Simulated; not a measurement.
**Geometry relaxation, with input and output: C20H (part 1 of 3)**

- system: C20H (slab, 21 atoms in the cell)
- method: DFT PBE, scalar-relativistic, plane waves, PAW, PAW set soft_1, no spin polarisation

The structure derives from a Materials Project entry. The input holds or restrains some coordinates. Forces given for the steps count only the free coordinates.

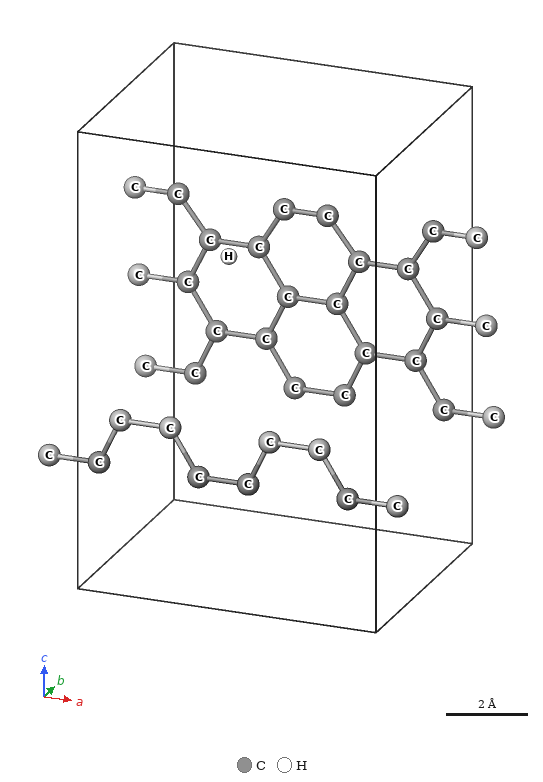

Fig. 1: The input geometry (ball-and-stick view of the cell of the calculation, with the vacuum cut short, seen slightly off an axis; neighbours outside the cell are drawn fainter). An atom can appear more than once, as a periodic image.

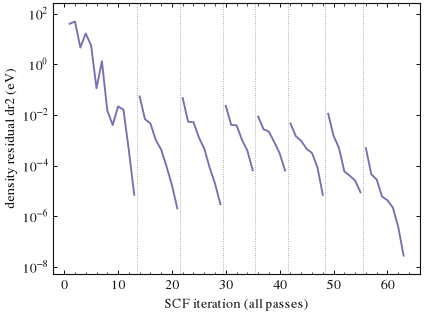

Fig. 2: Convergence of the self-consistent field: density residual dr2 against the SCF iteration. The dotted lines part the SCF passes of the relaxation: geometry steps, rejected trials and re-solves on a re-selected basis. The 8 passes take 6 to 13 iterations each, 63 in all.

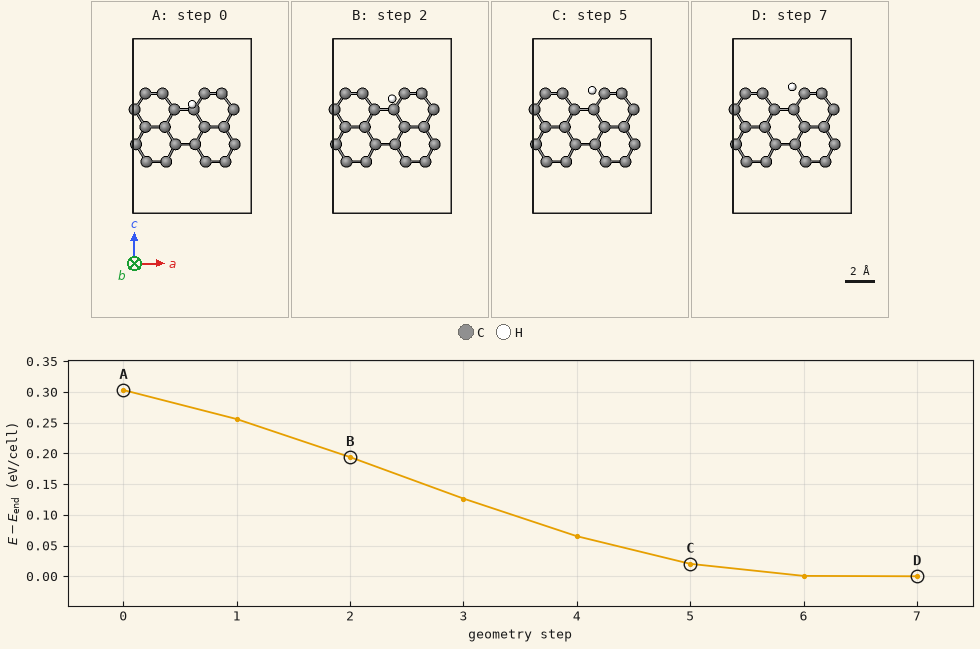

Fig. 3: Frames of the restrained relaxation (ball-and-stick view of the cell of the calculation, with the vacuum cut short (origin shifted), along the b axis) above the curves, on which the letters mark them (the first geometry is step 0 here and step 1 in the log).

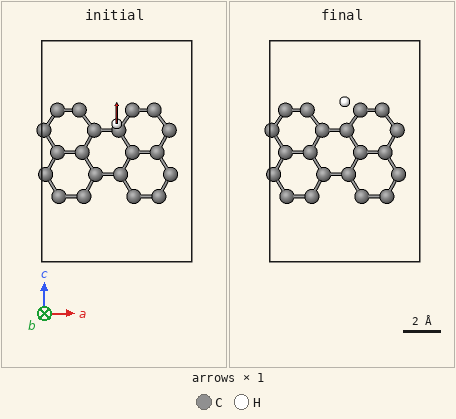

Fig. 4: Before (left) and after (right) the restrained relaxation, at one scale (ball-and-stick view of the cell of the calculation, with the vacuum cut short (origin shifted), along the b axis). The red arrows give the displacements, at true length. The largest move is that of H21, 1.22 Å. C stays in place. The lattice vectors keep their values. The energy falls by 0.303 eV per cell of the calculation in 7 geometry steps. Largest force component: 0.2 eV/Å at the start, 0.0029 eV/Å at the end. (Atoms are counted from 1 in the order of the input.)

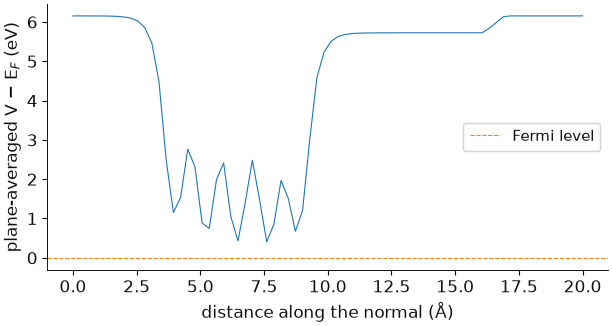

Fig. 5: Plane average of the electrostatic potential energy of an electron across the cell, from the Fermi level. The vacuum level lies 5.73 eV above the Fermi level on the upper side and 6.16 eV on the lower.

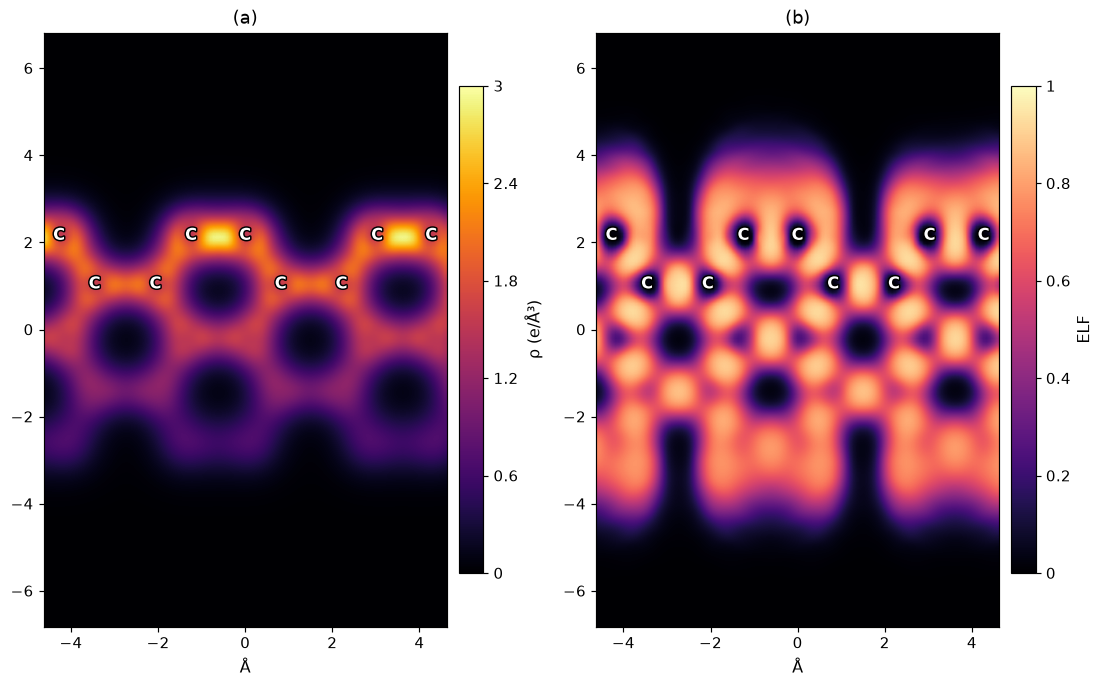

Fig. 6: (a) valence charge density (pseudo); (b) ELF on the (010) plane of the calculation cell, a cut from vacuum to vacuum. C–C (1.24 Å): the density is about 2.9 e/Å³ at the midpoint, a local maximum along the line; the ELF peaks at about 0.90 between the atoms (inside overlapping PAW spheres, so only a guide) (a multiple bond by its length, whose ELF region spreads away from the axis). The density dies away to nearly zero in the vacuum. Core electrons are frozen (PAW), so the fields are smoothed inside the atomic spheres.

These pictures come from the run below.

Input file:
```yaml
crystal:
  lattice:
    - [8.5436715405, 0.0, 0.0]
    - [-2.1359178851, 8.6110540208, 0.0]
    - [0.0, 0.0, 20.2788032239]
  atoms:
    - { symbol: C, position: [0.0782061927, 0.9794914374, 0.197250299] }
    - { symbol: C, position: [0.5782061927, 0.9794914374, 0.197250299] }
    - { symbol: C, position: [0.411539526, 0.9794914374, 0.197250299] }
    - { symbol: C, position: [0.911539526, 0.9794914374, 0.197250299] }
    - { symbol: C, position: [0.3230790521, 0.9589828748, 0.2574344206] }
    - { symbol: C, position: [0.823079052, 0.9589828748, 0.2574344206] }
    - { symbol: C, position: [0.1564123854, 0.9589828748, 0.2574344206] }
    - { symbol: C, position: [0.6564123854, 0.9589828748, 0.2574344206] }
    - { symbol: C, position: [0.0669022322, 0.9383832545, 0.3175270258] }
    - { symbol: C, position: [0.5669022322, 0.9383832545, 0.3175270258] }
    - { symbol: C, position: [0.4022890672, 0.9383830569, 0.3175270292] }
    - { symbol: C, position: [0.9022890672, 0.9383830569, 0.3175270292] }
    - { symbol: C, position: [0.3111132839, 0.9176696404, 0.3778998177] }
    - { symbol: C, position: [0.8111132839, 0.9176696404, 0.3778998177] }
    - { symbol: C, position: [0.1477212297, 0.9176696493, 0.3778997293] }
    - { symbol: C, position: [0.6477212297, 0.9176696493, 0.3778997293] }
    - { symbol: C, position: [0.0473700365, 0.898797004, 0.4329048735] }
    - { symbol: C, position: [0.5473700365, 0.898797004, 0.4329048735] }
    - { symbol: C, position: [0.4020265048, 0.8987962851, 0.4329053903] }
    - { symbol: C, position: [0.9020265048, 0.8987962851, 0.4329053903] }
    - { symbol: H, position: [0.2973700365, 1.648797004, 0.3955085018] }
basis:
  ecutwfc: 420
kpoints:
  mp_grid: { grid: [4, 3, 1] }
hamiltonian:
  xc: pbe
  pseudopotentials: { kind: paw, paw: { folder: soft_1 } }
scf:
  occupations: { method: gaussian, width: 0.1 }
output:
  forces: true
  eigenvalues: true
  write_density: true
  write_potential: true
  elf: true
  volumetric_format: npy
relax:
  adjacent_minimum: "off"
  f_tol: 0.025
  max_steps: 16
  constraints:
    - { sites: [0, 1, 2, 3, 4, 5, 6, 7, 8, 9, 10, 11, 12, 13, 14, 15, 16, 17, 18, 19] }
    - { sites: [20], fix: xy }
efield:
  axis: 3
  dipole_correction: true
  ramp_width: 0.04
```

Launch command:
```bash
dft run input.yaml --threads 4 --pin off --max-ram 12288MiB --backend cpu --events-out ev --progress --plain --runs-dir out
```

What the program printed:
```
Engine: dft, aarch64-unknown-linux-gnu
Pseudopotentials: kind: paw
Pseudopotential: C, paw, valence charge 4, recommended cutoff 420 eV (normal), [file]
Pseudopotential: H, paw, valence charge 1, recommended cutoff 420 eV (normal), [file]
Functional definition: PBE
  parameter kappa = 0.804
  parameter beta = 0.06672455060314922
  exchange = pbe_x(kappa = kappa, mu = beta*pi^2/3)
  correlation = pbe_c(beta = beta)
Crystal: 21 atoms, lattice volume = 1491.912 Å³
Basis set: ecut = 420 eV, 29123 PW (Γ), exchange–correlation on 120×120×288 points (8 copies of the dense FFT grid, shifted against one another)
Bands: 62, of which v1, the nominal top of the filled ones, is band 41 counted from 1 (40 counted from 0)
Symmetry: 1 space group operations
Space group: P1 (ITA 1), of the structure as read, at distance tolerance 1.1e-4 Å
k-points: 7 of 12 (time reversal used)
Non-local potential: C, projectors of the file, l = 0: 2, l = 1: 2, l = 2: 1
Non-local potential: H, projectors of the file, l = 0: 2, l = 1: 1
PAW form: soft (Blöchl's): semilocal exchange-correlation on the pseudo side does not see the compensation charge
PAW one-centre angular grid: C, 110 points (default); XC on 64 Gauss nodes
PAW one-centre angular grid: H, 110 points (default); XC on 64 Gauss nodes
Initial wavefunctions: pseudopotential atomic-orbital guess
Functional: x = pbe(κ = 0.804, μ = 0.2195149727645171), c = pbe(β = 0.06672455060314922)
SCF iter   1: F=—  HF=-5026.185917 eV  |F-HF|=—  |Δ(HF+E_count)|=         —  Δρ=4.72e-2  dr2=3.98e1  ethr=3.10e-3  p=0.000 e·Å  D=8.41e-8 V/Å  ΔV_dip=-0.00 eV  dr2_dipole=3.97e-1  V_vac-E_F(+/−)=8.10/8.10 eV  ⟨swp⟩=14.1  Hψ=3059  notcnv=0  defer=33
efield: sawtooth ramp at fractional position 0.7951 (placed from the atoms, in the widest stretch of the axis that holds none; the zero of the levels goes with the place), width 0.0400; the density the first Hamiltonian is built on has a dipole p = 0.000 e·Å; the dipole correction subtracts the counter field D = 8.41e-8 V/Å, which shifts the + side's vacuum level by -0.00 eV against the − side's; the planar-averaged density in the ramp window peaks in size at 4.5e-7 e/Å³
preconditioner: auto → LDOS  [insulator: Δε(μ)=0.324 eV  Ē_g=12.612 eV  σ=0.100 eV  W_gap=0.50  n_scr=118 (ndim 8)  ℏωp=8.1 eV  f_vac=0.766  D(μ)=5.84/eV (n_scr^D=16)  ε∞_Penn≈1.4  β→1.0]
SCF iter   2: F=—  HF=-5028.815905 eV  |F-HF|=—  |Δ(HF+E_count)|=    2.63e0  Δρ=3.90e-2  dr2=4.91e1  ethr=3.10e-3  p=1.289 e·Å  D=1.56e-1 V/Å  ΔV_dip=-3.17 eV  dr2_dipole=1.92e0  V_vac-E_F(+/−)=3.34/6.51 eV  ⟨swp⟩=6.3  Hψ=1219  notcnv=0  defer=107
SCF iter   3: F=—  HF=-5012.586004 eV  |F-HF|=—  |Δ(HF+E_count)|=    1.62e1  Δρ=1.01e-2  dr2=4.62e0  ethr=3.10e-3  p=0.462 e·Å  D=5.60e-2 V/Å  ΔV_dip=-1.14 eV  dr2_dipole=4.55e-1  V_vac-E_F(+/−)=5.73/6.87 eV  ⟨swp⟩=3.7  Hψ=983  notcnv=0  defer=102
SCF iter   4: F=—  HF=-5016.366283 eV  |F-HF|=—  |Δ(HF+E_count)|=    3.78e0  Δρ=2.06e-2  dr2=1.66e1  ethr=3.10e-3  p=0.090 e·Å  D=1.09e-2 V/Å  ΔV_dip=-0.22 eV  dr2_dipole=1.12e0  V_vac-E_F(+/−)=5.72/5.95 eV  ⟨swp⟩=4.9  Hψ=827  notcnv=0  defer=99  recentre
SCF iter   5: F=—  HF=-5012.599314 eV  |F-HF|=—  |Δ(HF+E_count)|=    3.77e0  Δρ=1.15e-2  dr2=5.51e0  ethr=3.10e-3  p=0.262 e·Å  D=3.18e-2 V/Å  ΔV_dip=-0.65 eV  dr2_dipole=4.24e-1  V_vac-E_F(+/−)=5.46/6.10 eV  ⟨swp⟩=3.6  Hψ=609  notcnv=0  defer=87
SCF iter   6: F=—  HF=-5012.445345 eV  |F-HF|=—  |Δ(HF+E_count)|=   1.54e-1  Δρ=2.32e-3  dr2=1.13e-1  ethr=3.10e-3  p=0.262 e·Å  D=3.17e-2 V/Å  ΔV_dip=-0.64 eV  dr2_dipole=3.73e-4  V_vac-E_F(+/−)=5.54/6.19 eV  ⟨swp⟩=1.0  Hψ=504  notcnv=0  defer=87
SCF iter   7: F=—  HF=-5012.465875 eV  |F-HF|=—  |Δ(HF+E_count)|=   2.05e-2  Δρ=5.15e-3  dr2=1.33e0  ethr=1.39e-4  p=0.279 e·Å  D=3.39e-2 V/Å  ΔV_dip=-0.69 eV  dr2_dipole=1.17e-1  V_vac-E_F(+/−)=5.63/6.32 eV  ⟨swp⟩=2.0  Hψ=519  notcnv=0  defer=87
SCF iter   8: F=—  HF=-5012.417851 eV  |F-HF|=—  |Δ(HF+E_count)|=   4.80e-2  Δρ=6.91e-4  dr2=1.51e-2  ethr=1.39e-4  p=0.263 e·Å  D=3.18e-2 V/Å  ΔV_dip=-0.65 eV  dr2_dipole=1.86e-3  V_vac-E_F(+/−)=5.53/6.18 eV  ⟨swp⟩=2.0  Hψ=355  notcnv=0  defer=87
SCF iter   9: F=—  HF=-5012.417038 eV  |F-HF|=—  |Δ(HF+E_count)|=   8.12e-4  Δρ=3.68e-4  dr2=4.03e-3  ethr=1.87e-5  p=0.258 e·Å  D=3.12e-2 V/Å  ΔV_dip=-0.63 eV  dr2_dipole=5.32e-4  V_vac-E_F(+/−)=5.53/6.16 eV  ⟨swp⟩=1.0  Hψ=474  notcnv=0  defer=87
SCF iter  10: F=—  HF=-5012.417650 eV  |F-HF|=—  |Δ(HF+E_count)|=   6.12e-4  Δρ=7.46e-4  dr2=2.18e-2  ethr=4.98e-6  p=0.249 e·Å  D=3.02e-2 V/Å  ΔV_dip=-0.61 eV  dr2_dipole=1.33e-3  V_vac-E_F(+/−)=5.52/6.13 eV  ⟨swp⟩=2.0  Hψ=451  notcnv=0  defer=87  recentre
SCF iter  11: F=—  HF=-5012.417469 eV  |F-HF|=—  |Δ(HF+E_count)|=   1.81e-4  Δρ=5.80e-4  dr2=1.62e-2  ethr=4.98e-6  p=0.251 e·Å  D=3.05e-2 V/Å  ΔV_dip=-0.62 eV  dr2_dipole=1.40e-3  V_vac-E_F(+/−)=5.55/6.17 eV  ⟨swp⟩=2.0  Hψ=361  notcnv=0  defer=87
SCF iter  12: F=—  HF=-5012.416905 eV  |F-HF|=—  |Δ(HF+E_count)|=   5.64e-4  Δρ=9.38e-5  dr2=4.09e-4  ethr=4.98e-6  p=0.249 e·Å  D=3.01e-2 V/Å  ΔV_dip=-0.61 eV  dr2_dipole=3.88e-5  V_vac-E_F(+/−)=5.54/6.15 eV  ⟨swp⟩=1.3  Hψ=337  notcnv=0  defer=87
SCF iter  13: F=-5012.416897 eV  HF=-5012.416897 eV  |F-HF|=3.28e-7  |Δ(HF+E_count)|=   8.51e-6  Δρ=1.73e-5  dr2=7.10e-6  ethr=1.93e-8  p=0.248 e·Å  D=3.00e-2 V/Å  ΔV_dip=-0.61 eV  dr2_dipole=1.45e-7  V_vac-E_F(+/−)=5.54/6.15 eV  ⟨swp⟩=37.4  Hψ=5707  notcnv=0
SCF 1 converged in 13 iterations: F = -5012.416897 eV  dr2 = 7.10e-6
  greatest PAW one-centre occupation: 0.686 electrons in one spin orbital (limit 2), on the C atom at site 17 (counted from 0), in its partial waves of l = 0
relax step   1: F+E_penalty+E_count = -5012.41689691 eV  Δ(F+E_penalty+E_count) = +0.000e0 eV  max|allowed force component| = 1.974e-1 eV/Å  Δτ_max = 0.0000 Å  (13 SCF iters, dr2 threshold 1.56e-5 eV, accepted)
Initial density: handed on by an earlier stage of this run
Initial wavefunctions: those handed on with the density
iter 1 solved again at ethr=8.03e-5 eV; its pass at ethr=3.10e-3 eV (dr2=6.51e-2 eV) is discarded
```

Run time: the PBE relaxation behind this (21 atoms in its input) took 5 min of wall time on 4 threads of Arm Neoverse N1, with a peak memory of 2.3 GiB. The host was shared with other jobs. The program was a development build.
